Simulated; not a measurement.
# SrO (Fm-3m): Cu_i (void), q = +2

One charge state (+2) of a interstitial in SrO (Fm-3m), run in a cell of 54 host atoms with 1 Cu put in.

Method: plane-wave PAW DFT, r2SCAN; relaxation and single points of a defect supercell at fixed charge in a uniform background.

### 1. Starting point

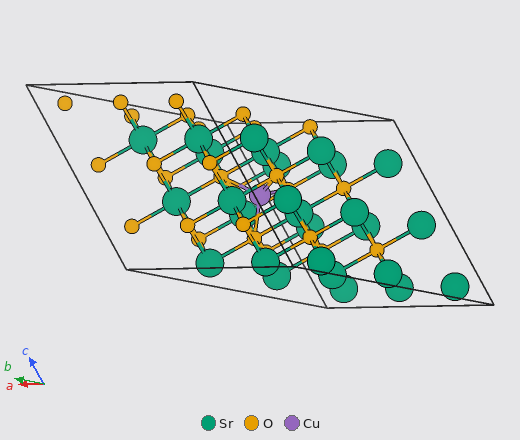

The cell as given, from a free direction (strontium teal, oxygen orange, copper purple). Bonds to atoms that aren't drawn are left out.

The cell holds 55 atoms: 27 Sr, 27 O and 1 Cu. Its edges and angles: a = 10.947 Å, b = 10.947 Å, c = 10.947 Å, α = 60.0°, β = 60.0°, γ = 60.0°. It derives from SrO (space group Fm-3m). Nearest the centre at fractional (0.250, 0.250, 0.917): Cu55 at 0.00 Å, O26 at 2.23 Å, Sr1 at 2.23 Å, Sr11 at 2.23 Å, O20 at 2.23 Å, Sr23 at 2.23 Å, O8 at 2.23 Å, O30 at 2.23 Å. The cell carries charge +2.

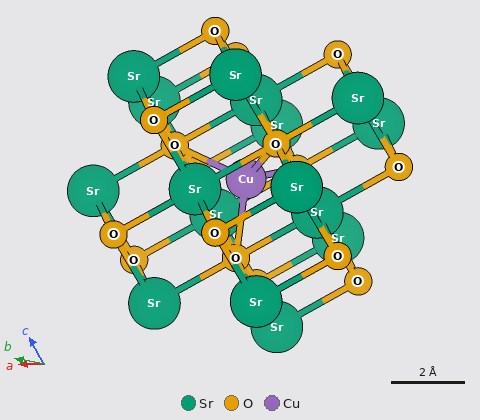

The atoms within 5 Å of the centre.

Screening for the image-charge correction: ε∞ = 3.86, ε0 = 21.43, computed on the host (DFPT, PBEsol, on the r2SCAN cell), and a cell off the functional's own equilibrium shifts the ionic part.

The cell's shortest repeat is 10.9 Å.

The run is spin-polarised, with the moment locked to 1 μB.

### 2. Geometry, r2SCAN

Each atom starts 0.05 Å or so off its site in a random direction: a symmetric start keeps its symmetry, and would miss off-centre moves and Jahn–Teller distortions. Forces are taken at one point at (¼, ¼, ¼). The cell holds 2 electrons fewer than the neutral one, with a uniform background that keeps it neutral on the whole. The electron count is odd, so at least one spin is unpaired; this run locks the moment at 1 μB.

Input file qp2_M1.relax/input.yaml:

```yaml
crystal:
  lattice:
    - [0.0, 7.74040792, 7.74040792]
    - [7.74040792, 0.0, 7.74040792]
    - [7.74040792, 7.74040792, 0.0]
  atoms:
    - { symbol: Sr, position: [0.16666667, 0.16666667, 0.16666667] }
    - { symbol: O, position: [0.0, 0.0, 0.0] }
    - { symbol: Sr, position: [0.16666667, 0.16666667, 0.5] }
    - { symbol: O, position: [0.0, 0.0, 0.33333333] }
    - { symbol: Sr, position: [0.16666667, 0.16666667, 0.83333333] }
    - { symbol: O, position: [0.0, 0.0, 0.66666667] }
    - { symbol: Sr, position: [0.16666667, 0.5, 0.16666667] }
    - { symbol: O, position: [0.0, 0.33333333, 0.0] }
    - { symbol: Sr, position: [0.16666667, 0.5, 0.5] }
    - { symbol: O, position: [0.0, 0.33333333, 0.33333333] }
    - { symbol: Sr, position: [0.16666667, 0.5, 0.83333333] }
    - { symbol: O, position: [0.0, 0.33333333, 0.66666667] }
    - { symbol: Sr, position: [0.16666667, 0.83333333, 0.16666667] }
    - { symbol: O, position: [0.0, 0.66666667, 0.0] }
    - { symbol: Sr, position: [0.16666667, 0.83333333, 0.5] }
    - { symbol: O, position: [0.0, 0.66666667, 0.33333333] }
    - { symbol: Sr, position: [0.16666667, 0.83333333, 0.83333333] }
    - { symbol: O, position: [0.0, 0.66666667, 0.66666667] }
    - { symbol: Sr, position: [0.5, 0.16666667, 0.16666667] }
    - { symbol: O, position: [0.33333333, 0.0, 0.0] }
    - { symbol: Sr, position: [0.5, 0.16666667, 0.5] }
    - { symbol: O, position: [0.33333333, 0.0, 0.33333333] }
    - { symbol: Sr, position: [0.5, 0.16666667, 0.83333333] }
    - { symbol: O, position: [0.33333333, 0.0, 0.66666667] }
    - { symbol: Sr, position: [0.5, 0.5, 0.16666667] }
    - { symbol: O, position: [0.33333333, 0.33333333, 0.0] }
    - { symbol: Sr, position: [0.5, 0.5, 0.5] }
    - { symbol: O, position: [0.33333333, 0.33333333, 0.33333333] }
    - { symbol: Sr, position: [0.5, 0.5, 0.83333333] }
    - { symbol: O, position: [0.33333333, 0.33333333, 0.66666667] }
    - { symbol: Sr, position: [0.5, 0.83333333, 0.16666667] }
    - { symbol: O, position: [0.33333333, 0.66666667, 0.0] }
    - { symbol: Sr, position: [0.5, 0.83333333, 0.5] }
    - { symbol: O, position: [0.33333333, 0.66666667, 0.33333333] }
    - { symbol: Sr, position: [0.5, 0.83333333, 0.83333333] }
    - { symbol: O, position: [0.33333333, 0.66666667, 0.66666667] }
    - { symbol: Sr, position: [0.83333333, 0.16666667, 0.16666667] }
    - { symbol: O, position: [0.66666667, 0.0, 0.0] }
    - { symbol: Sr, position: [0.83333333, 0.16666667, 0.5] }
    - { symbol: O, position: [0.66666667, 0.0, 0.33333333] }
    - { symbol: Sr, position: [0.83333333, 0.16666667, 0.83333333] }
    - { symbol: O, position: [0.66666667, 0.0, 0.66666667] }
    - { symbol: Sr, position: [0.83333333, 0.5, 0.16666667] }
    - { symbol: O, position: [0.66666667, 0.33333333, 0.0] }
    - { symbol: Sr, position: [0.83333333, 0.5, 0.5] }
    - { symbol: O, position: [0.66666667, 0.33333333, 0.33333333] }
    - { symbol: Sr, position: [0.83333333, 0.5, 0.83333333] }
    - { symbol: O, position: [0.66666667, 0.33333333, 0.66666667] }
    - { symbol: Sr, position: [0.83333333, 0.83333333, 0.16666667] }
    - { symbol: O, position: [0.66666667, 0.66666667, 0.0] }
    - { symbol: Sr, position: [0.83333333, 0.83333333, 0.5] }
    - { symbol: O, position: [0.66666667, 0.66666667, 0.33333333] }
    - { symbol: Sr, position: [0.83333333, 0.83333333, 0.83333333] }
    - { symbol: O, position: [0.66666667, 0.66666667, 0.66666667] }
    - { symbol: Cu, position: [0.25, 0.25, 0.916667] }
  host:
    repeats: [3, 3, 3]
    atoms:
      - { symbol: Sr, position: [0.5, 0.5, 0.5] }
      - { symbol: O, position: [0.0, 0.0, 0.0] }
total_charge: 2
basis:
  ecutwfc: 500
  xc_grid: 2
hamiltonian:
  xc: r2scan
  pseudopotentials: { kind: paw, paw: { folder: soft_1 } }
kpoints:
  mp_grid: { grid: [1, 1, 1], shift: [0.25, 0.25, 0.25] }
magnetization:
  spin_polarized: true
  initial_magnetization: 1
  spin_locking: { lock_magnetization: hard }
scf:
  occupations: { method: fixed }
  max_iter: 60
output:
  forces: true
  charged_corrections:
    epsilon: 3.86
    static_epsilon: 21.43
    defect_position: [0.25, 0.25, 0.916667]
relax:
  f_tol: 0.02
  max_steps: 80
  random_displacement: { amplitude: 0.05, seed: 7984 }
checkpoint:
  write: "../qp2_M1.relax.run"
  compress: false
  write_wavefunctions: true
  write_every: 100000
```

On the command line:

```bash
dft run input.yaml --threads 4 --pin off --max-ram 15073MiB --backend cpu --events-out ev --progress --plain --runs-dir out
```

Numbers of over 12 decimals in the logs are rounded to 6 here.

The program printed:

```text
[... repeated set-up lines and file paths are left out, and long positions are rounded to six places ...]
Warning: This run holds its total moment fixed (magnetization.spin_locking.lock_magnetization: hard) and mixes its density by anderson or broyden (scf.mixing.algorithm, typed or taken by auto). [...]
Engine: dft, aarch64-unknown-linux-gnu
Pseudopotentials: kind: paw
Pseudopotential: Sr, paw, valence charge 10, recommended cutoff 500 eV (meta_gga), soft_1/Sr.paw
Pseudopotential: O, paw, valence charge 6, recommended cutoff 500 eV (meta_gga), soft_1/O.paw
Pseudopotential: Cu, paw, valence charge 19, recommended cutoff 500 eV (meta_gga), soft_1/Cu.paw
Functional definition: r2SCAN
  parameter k0 = 0.174
  parameter k1 = 0.065
  parameter a1 = 4.9479
  exchange = r2scan_x(k0 = k0, k1 = k1, a1 = a1)
  correlation = r2scan_c
Crystal: 55 atoms, lattice volume = 927.516 Å³
Basis set: ecut = 500 eV, 23505 PW (Γ), exchange–correlation on 160×160×160 points (8 copies of the dense FFT grid, shifted against one another)
Bands: 280, of which v1, the nominal top of the filled ones, is band 225 counted from 1 (224 counted from 0)
Symmetry: 1 space group operations
k-points: 1
Non-local potential: Sr, projectors of the file, l = 0: 3, l = 1: 2, l = 2: 2
Non-local potential: O, projectors of the file, l = 0: 2, l = 1: 2, l = 2: 1
Non-local potential: Cu, projectors of the file, l = 0: 3, l = 1: 2, l = 2: 3, l = 3: 1
PAW form: soft (Blöchl's): semilocal exchange-correlation on the pseudo side does not see the compensation charge
PAW frozen core: Sr, regenerated for the run's functional (the file was generated under x = pbe(κ = 0.804, μ = 0.219515), c = pbe(β = 0.066725))
PAW frozen core: O, regenerated for the run's functional (the file was generated under x = pbe(κ = 0.804, μ = 0.219515), c = pbe(β = 0.066725))
PAW frozen core: Cu, regenerated for the run's functional (the file was generated under x = pbe(κ = 0.804, μ = 0.219515), c = pbe(β = 0.066725))
PAW one-centre angular grid: Sr, 302 points (default); XC on 160 Gauss nodes
PAW one-centre angular grid: O, 302 points (default); XC on 160 Gauss nodes
PAW one-centre angular grid: Cu, 590 points (default); XC on 160 Gauss nodes
Initial density: superposition of atomic densities (chi_scale 0.1, normalization cell, long waves kept (reshape's long-wave potential 0.07 eV rms))
Starting moments: Σ|m| = 1 μB on 55 of 55 sites
Initial wavefunctions: pseudopotential atomic-orbital guess
Functional: x = r2scan, c = r2scan; τ floored in thin density (d = 2e-4 eV/Å³)
SCF iter   1: F=—  HF=-118073.286834 eV  |F-HF|=—  |Δ(HF+E_count)|=         —  Δρ=3.73e-2 (↑3.49e-2 ↓3.73e-2)  dr2=4.07e1  dr2_τ=5.07e-1  dr2_m=1.09e-1  M=1.000 μB ∫|m|=1.067 μB  β_m=1.20  ethr=3.10e-3  ⟨swp⟩=9.0  Hψ=2016  notcnv=0  defer=104
preconditioner: auto → Resta (q_TF=auto, 2.418 Å⁻¹)  ε∞=3.3  [insulator: Δε(μ)=0.012 eV  Ē_g=15.744 eV  n_scr=228 (ndim 8)  ℏωp=24.0 eV  f_vac=0.000  ε∞_Penn≈3.3]
spin=Collinear: Resta preconditioning applied to the charge; magnetization (m = ρ↑ − ρ↓) channel mixes plain (no charge-response kernel on spin).
SCF iter   2: F=—  HF=-118070.834412 eV  |F-HF|=—  |Δ(HF+E_count)|=    2.45e0  Δρ=1.69e-2 (↑1.67e-2 ↓1.69e-2)  dr2=1.11e1  dr2_τ=1.58e-1  dr2_m=2.68e-2  M=1.000 μB ∫|m|=1.188 μB  β_m=1.20  ethr=3.10e-3  ⟨swp⟩=3.0  Hψ=789  notcnv=0  defer=103  κ⁻¹=1.0e0(r=1)
SCF iter   3: F=—  HF=-118071.010920 eV  |F-HF|=—  |Δ(HF+E_count)|=   1.77e-1  Δρ=1.12e-2 (↑1.06e-2 ↓1.12e-2)  dr2=5.25e0  dr2_τ=3.76e-2  dr2_m=1.83e-2  M=1.000 μB ∫|m|=1.285 μB  β_m=1.20  ethr=2.46e-3  ⟨swp⟩=3.5  Hψ=556  notcnv=0  defer=106  κ⁻¹=5.2e-2(r=2)
SCF iter   4: F=—  HF=-118072.091895 eV  |F-HF|=—  |Δ(HF+E_count)|=    1.08e0  Δρ=1.54e-2 (↑5.09e-3 ↓1.54e-2)  dr2=3.70e0  dr2_τ=6.48e-2  dr2_m=4.41e-1  M=1.000 μB ∫|m|=1.435 μB  β_m=1.20  ethr=1.17e-3  ⟨swp⟩=4.5  Hψ=867  notcnv=0  defer=106  κ⁻¹=4.4e-2(r=3)
SCF iter   5: F=—  HF=-118072.098990 eV  |F-HF|=—  |Δ(HF+E_count)|=   7.09e-3  Δρ=8.61e-3 (↑4.29e-3 ↓8.61e-3)  dr2=1.53e0  dr2_τ=1.79e-2  dr2_m=9.62e-2  M=1.000 μB ∫|m|=1.363 μB  β_m=1.20  ethr=8.24e-4  ⟨swp⟩=1.5  Hψ=601  notcnv=0  defer=107  κ⁻¹=1.4e-2(r=4)
SCF iter   6: F=—  HF=-118072.176979 eV  |F-HF|=—  |Δ(HF+E_count)|=   7.80e-2  Δρ=5.63e-3 (↑2.66e-3 ↓5.63e-3)  dr2=4.68e-1  dr2_τ=8.51e-3  dr2_m=6.12e-2  M=1.000 μB ∫|m|=1.316 μB  β_m=1.20  ethr=3.41e-4  ⟨swp⟩=3.5  Hψ=545  notcnv=0  defer=107  κ⁻¹=7.1e-3(r=5)
SCF iter   7: F=—  HF=-118072.188491 eV  |F-HF|=—  |Δ(HF+E_count)|=   1.15e-2  Δρ=2.92e-3 (↑2.13e-3 ↓2.92e-3)  dr2=1.70e-1  dr2_τ=2.26e-3  dr2_m=9.62e-3  M=1.000 μB ∫|m|=1.284 μB  β_m=1.20  ethr=1.04e-4  ⟨swp⟩=2.0  Hψ=872  notcnv=0  defer=106  κ⁻¹=2.3e-3(r=6)
SCF iter   8: F=—  HF=-118072.207865 eV  |F-HF|=—  |Δ(HF+E_count)|=   1.94e-2  Δρ=2.50e-3 (↑1.38e-3 ↓2.50e-3)  dr2=9.80e-2  dr2_τ=1.74e-3  dr2_m=9.57e-3  M=1.000 μB ∫|m|=1.275 μB  β_m=1.20  ethr=3.79e-5  ⟨swp⟩=3.5  Hψ=699  notcnv=0  defer=107  κ⁻¹=6.1e-4(r=7)
SCF iter   9: F=—  HF=-118072.213733 eV  |F-HF|=—  |Δ(HF+E_count)|=   5.87e-3  Δρ=1.13e-3 (↑8.21e-4 ↓1.13e-3)  dr2=2.19e-2  dr2_τ=4.88e-4  dr2_m=1.88e-3  M=1.000 μB ∫|m|=1.263 μB  β_m=1.20  ethr=2.18e-5  ⟨swp⟩=3.0  Hψ=632  notcnv=0  defer=106  κ⁻¹=3.9e-4(r=8)
SCF iter  10: F=—  HF=-118072.217748 eV  |F-HF|=—  |Δ(HF+E_count)|=   4.02e-3  Δρ=7.14e-4 (↑3.68e-4 ↓7.14e-4)  dr2=7.49e-3  dr2_τ=1.59e-4  dr2_m=9.35e-4  M=1.000 μB ∫|m|=1.258 μB  β_m=1.20  ethr=4.88e-6  ⟨swp⟩=3.0  Hψ=729  notcnv=0  defer=107  κ⁻¹=5.6e-4(r=8)
SCF iter  11: F=—  HF=-118072.220286 eV  |F-HF|=—  |Δ(HF+E_count)|=   2.54e-3  Δρ=2.81e-4 (↑2.28e-4 ↓2.81e-4)  dr2=1.34e-3  dr2_τ=3.02e-5  dr2_m=8.28e-5  M=1.000 μB ∫|m|=1.257 μB  β_m=1.20  ethr=1.67e-6  ⟨swp⟩=2.0  Hψ=582  notcnv=0  defer=106  κ⁻¹=1.8e-4(r=8)
SCF iter  12: F=—  HF=-118072.220815 eV  |F-HF|=—  |Δ(HF+E_count)|=   5.29e-4  Δρ=3.05e-4 (↑1.44e-4 ↓3.05e-4)  dr2=1.42e-3  dr2_τ=2.35e-5  dr2_m=1.54e-4  M=1.000 μB ∫|m|=1.256 μB  β_m=1.20  ethr=2.98e-7  ⟨swp⟩=2.0  Hψ=724  notcnv=0  defer=107  κ⁻¹=6.7e-5(r=8)
SCF iter  13: F=—  HF=-118072.220940 eV  |F-HF|=—  |Δ(HF+E_count)|=   1.25e-4  Δρ=1.48e-4 (↑9.72e-5 ↓1.48e-4)  dr2=3.34e-4  dr2_τ=5.68e-6  dr2_m=3.01e-5  M=1.000 μB ∫|m|=1.255 μB  β_m=1.20  ethr=2.98e-7  ⟨swp⟩=2.0  Hψ=529  notcnv=0  defer=107  κ⁻¹=3.3e-5(r=8)
SCF iter  14: F=—  HF=-118072.221005 eV  |F-HF|=—  |Δ(HF+E_count)|=   6.47e-5  Δρ=7.03e-5 (↑5.37e-5 ↓7.03e-5)  dr2=9.71e-5  dr2_τ=1.33e-6  dr2_m=5.18e-6  M=1.000 μB ∫|m|=1.255 μB  β_m=1.20  ethr=7.44e-8  ⟨swp⟩=2.0  Hψ=667  notcnv=0  defer=107  κ⁻¹=7.9e-5(r=8)
[...]
SCF iter   6: F=—  HF=-118076.580235 eV  |F-HF|=—  |Δ(HF+E_count)|=   1.81e-3  Δρ=4.66e-5 (↑3.09e-5 ↓4.66e-5)  dr2=1.73e-5  dr2_τ=1.51e-7  dr2_m=7.05e-7  M=1.000 μB ∫|m|=1.171 μB  β_m=1.20  ethr=7.27e-9  ⟨swp⟩=2.0  Hψ=913  notcnv=0  defer=96  κ⁻¹=1.8e-4(r=5)
SCF iter   7: F=—  HF=-118076.580301 eV  |F-HF|=—  |Δ(HF+E_count)|=   6.66e-5  Δρ=3.48e-5 (↑2.19e-5 ↓3.48e-5)  dr2=7.34e-6  dr2_τ=6.92e-8  dr2_m=4.21e-7  M=1.000 μB ∫|m|=1.171 μB  β_m=1.20  ethr=3.86e-9  ⟨swp⟩=3.0  Hψ=1000  notcnv=0  defer=96  κ⁻¹=6.6e-5(r=6)
SCF iter   8: F=—  HF=-118076.580334 eV  |F-HF|=—  |Δ(HF+E_count)|=   3.29e-5  Δρ=2.80e-5 (↑1.84e-5 ↓2.80e-5)  dr2=5.14e-6  dr2_τ=4.30e-8  dr2_m=2.27e-7  M=1.000 μB ∫|m|=1.171 μB  β_m=1.20  ethr=1.64e-9  ⟨swp⟩=3.0  Hψ=1082  notcnv=0  defer=96  κ⁻¹=1.4e-5(r=7)
SCF iter   9: F=—  HF=-118076.580376 eV  |F-HF|=—  |Δ(HF+E_count)|=   4.19e-5  Δρ=1.65e-5 (↑1.10e-5 ↓1.65e-5)  dr2=1.97e-6  dr2_τ=1.92e-8  dr2_m=7.82e-8  M=1.000 μB ∫|m|=1.171 μB  β_m=1.20  ethr=1.14e-9  ⟨swp⟩=3.5  Hψ=1084  notcnv=0  defer=96  κ⁻¹=6.6e-6(r=8)
SCF iter  10: F=—  HF=-118076.580395 eV  |F-HF|=—  |Δ(HF+E_count)|=   1.92e-5  Δρ=7.50e-6 (↑5.94e-6 ↓7.50e-6)  dr2=5.83e-7  dr2_τ=8.59e-9  dr2_m=9.55e-9  M=1.000 μB ∫|m|=1.171 μB  β_m=1.20  ethr=4.39e-10  ⟨swp⟩=3.5  Hψ=1167  notcnv=0  defer=96  κ⁻¹=1.6e-4(r=8)
SCF iter  11: F=—  HF=-118076.580398 eV  |F-HF|=—  |Δ(HF+E_count)|=   2.66e-6  Δρ=4.12e-6 (↑3.28e-6 ↓4.12e-6)  dr2=1.81e-7  dr2_τ=3.06e-9  dr2_m=4.94e-9  M=1.000 μB ∫|m|=1.171 μB  β_m=1.20  ethr=1.30e-10  ⟨swp⟩=3.0  Hψ=1083  notcnv=0  defer=96  κ⁻¹=1.4e-4(r=8)
SCF iter  12: F=-118076.580399 eV  HF=-118076.580399 eV  |F-HF|=2.75e-8  |Δ(HF+E_count)|=   9.05e-7  Δρ=1.30e-6 (↑1.02e-6 ↓1.30e-6)  dr2=1.90e-8  dr2_τ=3.31e-10  dr2_m=9.83e-10  M=1.000 μB ∫|m|=1.171 μB  ethr=2.23e-11  ⟨swp⟩=5.0  Hψ=2086  notcnv=0
SCF 18 converged in 12 iterations: F = -118076.580399 eV  dr2 = 1.90e-8
relax step  18: F+E_penalty+E_count = -118076.58039866 eV  Δ(F+E_penalty+E_count) = -1.231e-3 eV  max|allowed force component| = 1.304e-2 eV/Å  Δτ_max = 0.0173 Å  (12 SCF iters, accepted)
NSCF: frozen V_eff on 1 k-points
the band table was solved once a step of the walk had ended and its energy, with any forces and stress, was formed, with the checks that follow a solve (2873 applications of the Hamiltonian). They found nothing against the state; [...]
iter 1 solved again at ethr=4.27e-12 eV; its pass at ethr=3.10e-3 eV (dr2=1.92e-8 eV) is discarded
SCF iter   1: F=—  HF=-118076.580399 eV  |F-HF|=—  |Δ(HF+E_count)|=         —  Δρ=1.30e-6 (↑1.02e-6 ↓1.30e-6)  dr2=1.90e-8  dr2_τ=3.31e-10  dr2_m=9.82e-10  M=1.000 μB ∫|m|=1.171 μB  β_m=1.20  ethr=4.27e-12  ⟨swp⟩=2.0  Hψ=1723  notcnv=0
SCF iter   2: F=-118076.580399 eV  HF=-118076.580399 eV  |F-HF|=2.10e-8  |Δ(HF+E_count)|=   1.45e-8  Δρ=1.05e-6 (↑8.26e-7 ↓1.05e-6)  dr2=1.25e-8  dr2_τ=1.72e-10  dr2_m=3.10e-10  M=1.000 μB ∫|m|=1.171 μB  ethr=4.24e-12  ⟨swp⟩=3.0  Hψ=1386  notcnv=0
SCF 19 converged in 2 iterations: F = -118076.580399 eV  dr2 = 1.25e-8
NSCF: frozen V_eff on 1 k-points
the band table was solved once a step of the walk had ended and its energy, with any forces and stress, was formed, with the checks that follow a solve (1965 applications of the Hamiltonian). They found nothing against the state; [...]
SCF converged after 2 iterations
Stability not checked: this state was not tested for a lower state beside it, because the mixer in use, unlike msr1, does not test its closes by its own steps (another_mixer; see scf.mixing.algorithm and scf.lower_state_search)
Magnetization: 1.0000 μB (225.0000 up, 224.0000 down)
Absolute magnetization: 1.1638 μB (∫|ρ↑−ρ↓|, with the PAW one-centre terms)
Spin contamination: 0.0043 ħ² per cell (⟨S²⟩ above its minimum at these occupations)
Per-site moments (μB) at R_I (Å): [(-0.00143876, 1.009223), (0.000574106, 0.980754), (-2.5841398469734458e-5, 1.051250), [... 52 left out ...]
Free energy (F): -118076.580399 eV
Harris-Foulkes:  -118076.580399 eV  (|F-HF|=2.10e-8)
Internal energy: -118076.580399 eV  (E = F + TS)
E sigma→0 (E₀):  -118076.580399 eV
Fermi energy:    7.928611 (↑ 7.790863, ↓ 7.928611) eV
--- Per-component energies (eV) ---
  E_band       = -2375.504620
  E_kinetic    = 11191.747060
  E_local      = -31547.352233  (includes V_loc(G=0)·N_el)
  E_nonlocal   = 8568.779558
  E_hartree    = 9826.774777
  E_xc         = -6475.155559
  E_vxc        = -7515.424635  (∫ρ·V_xc dr)
  E_paw        = -79488.788503  (= ΣΔE_a)
  E_vpaw       = -3157.995125  (= ΣTr[D̂ρ^β])
  E_aug_tail   = 0.007792  (compensation charges beyond the density's cutoff)
  E_vtau       = 431.186667  (kinetic-family band-sum trace: ∫τ·v_τ [+ j·A + Jᵃ·Aᵃ] dr)
  E_ewald      = -30147.486795
  E_core_change = -5.106495  (= ΣΔE_core)
  E_smearing   = -0.000000  (= −TS)
  E_closure    = -0.000000  (closes the sum)
  E_deformation_potential = 37.730428  (in the stress; not in F)
  Σ components = -118076.580399   (vs F -118076.580399, Δ=0.00e0)
--- Forces (eV/Å), atoms counted from 1 ---
  atom   1  Sr     0.01286140    -0.00313934     0.00938702
  atom   2  O      0.00597228     0.00038579     0.00054394
  [... 2 atoms left out ...]
  atom   5  Sr    -0.00178490    -0.00131521     0.01277840
  [... 2 atoms left out ...]
  atom   8  O      0.00748367    -0.00522815    -0.00145302
  [... 1 atom left out ...]
  atom  10  O      0.00176731    -0.00000399    -0.00225111
  atom  11  Sr     0.00343511     0.00361049    -0.00266305
  [... 8 atoms left out ...]
  atom  20  O     -0.00402239     0.00068480     0.00183408
  [... 2 atoms left out ...]
  atom  23  Sr     0.00356941     0.00138064     0.00112846
  [... 2 atoms left out ...]
  atom  26  O     -0.00486449     0.00193455     0.00797978
  [... 3 atoms left out ...]
  atom  30  O      0.00728931    -0.00269917    -0.00120489
  [... 24 atoms left out ...]
  atom  55  Cu    -0.01124314    -0.00388860    -0.00900521
  max |Σ_I F_I| component: 1.00e-2 eV/Å
--- Charged-cell corrections in eV (Makov–Payne, q = +2.000 e, ε = 21.430) ---
  F (periodic)     = -118076.580399  (uncorrected; the corrections below are reported, never added to it)
  E_corr1          = +0.398008  (monopole, q²α_M/2εL)
  F Makov-Payne    = -118076.182390  (F + E_corr1; no measured alignment; for a localised charge, not one spread in a band: unchecked)
  no potential alignment in this run, which stands beside a crystal: run the host's input off dft write-host-input, and read the two finished runs by dft place-levels (neither reads a slab, a wire or a sheet, whose cell leaves a vacuum)
--- Band table (eV) ---
  k-point 0 ↑: bands = ["-108.4990", "-64.7312", "-64.5206", "-63.7164", [... 272 left out ...] "15.7547", "15.8972", "15.8998", "16.1215"]
  k-point 0 ↓: bands = ["-107.6107", "-63.5319", "-63.4706", "-63.3992", [... 272 left out ...] "15.7569", "15.9001", "15.9010", "16.1326"]
--- Relaxed structure (18 steps of the walk, 16 accepted, 0 SCFs on fresh bases) ---
  F+E_penalty+E_count = -118076.58039866 eV   max|allowed force component| = 1.304e-2 eV/Å
  atoms:
    - { symbol: Sr, position: [0.159415, 0.160203, 0.195028] }
    - { symbol: O, position: [-0.005017, -0.004934, 0.003727] }
    [... 2 atoms left out ...]
    - { symbol: Sr, position: [0.143858, 0.149187, 0.816663] }
    [... 2 atoms left out ...]
    - { symbol: O, position: [0.033593, 0.316921, -0.015603] }
    [... 1 atom left out ...]
    - { symbol: O, position: [-0.001858, 0.336112, 0.334078] }
    - { symbol: Sr, position: [0.159366, 0.528125, 0.827389] }
    [... 8 atoms left out ...]
    - { symbol: O, position: [0.320783, 0.021860, -0.002097] }
    [... 2 atoms left out ...]
    - { symbol: Sr, position: [0.538996, 0.158268, 0.825209] }
    [... 2 atoms left out ...]
    - { symbol: O, position: [0.331155, 0.324424, -0.008338] }
    [... 3 atoms left out ...]
    - { symbol: O, position: [0.321435, 0.330598, 0.688572] }
    [... 24 atoms left out ...]
    - { symbol: Cu, position: [0.253212, 0.233331, 0.899976] }
```

Elapsed: 18 min, on 4 threads of Arm Neoverse V1, shared host; peak memory 4 GiB.

(Continued in part 2 of 2.)

[Logs are printed without paths, hosts, clocks, repeated set-up lines and the standing remarks that a program may print on its own settings, such as how far it seeks lower states.]

[Hosts, paths, dates, database ids (printed as entryN), source tags and the programs' standing remarks are cut or masked in the printed files.]

[A defect's name tells the site on which it was built; relaxed atoms can leave that site.]

[For some hosts the program warned that the k-mesh of the response run may be too coarse for force constants and the static dielectric constant; such warnings are not shown here.]
